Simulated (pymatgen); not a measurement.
# Li₃Cr₂P₃O₁₂ in two crystal structures

Li₃Cr₂P₃O₁₂ is shown here in two structures: trigonal R3̄ with a = 8.382 Å and c = 22.431 Å, and monoclinic C2/c with a = 14.357 Å, b = 8.754 Å, c = 8.567 Å and β = 124.0°; both cells were computed by DFT. Both patterns are computed, not measured: kinematic X-ray intensities for Cr Kα radiation (2.2910 Å) from 5° to 55°, with the atoms at rest and neutral spherical atoms. Lines under 1 % of the strongest are left out.

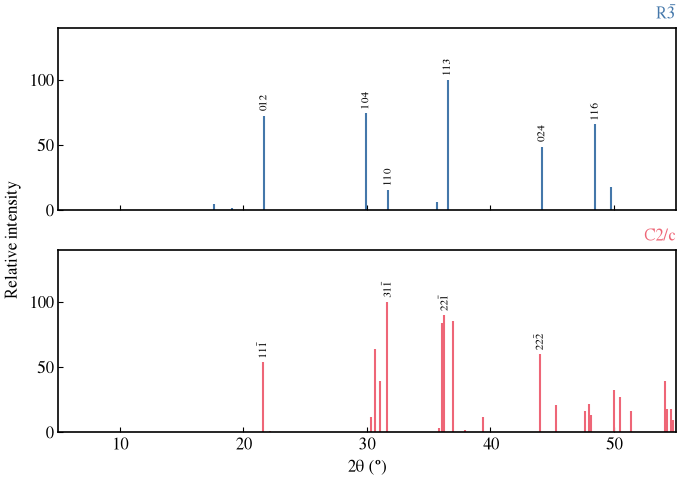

A line at 30.62° (64 %) points to C2/c: R3̄ has none within 0.6° of it. The R3̄ form takes 11.4 Å³ an atom, the C2/c form 11.2 Å³. The simulation doesn't tell which of the two is stable.

Run times and hardware (pymatgen, X-ray powder pattern, Li3Cr2P3O12): 2 runs, 2 s each, on 1 thread of Arm Neoverse N1, shared host.
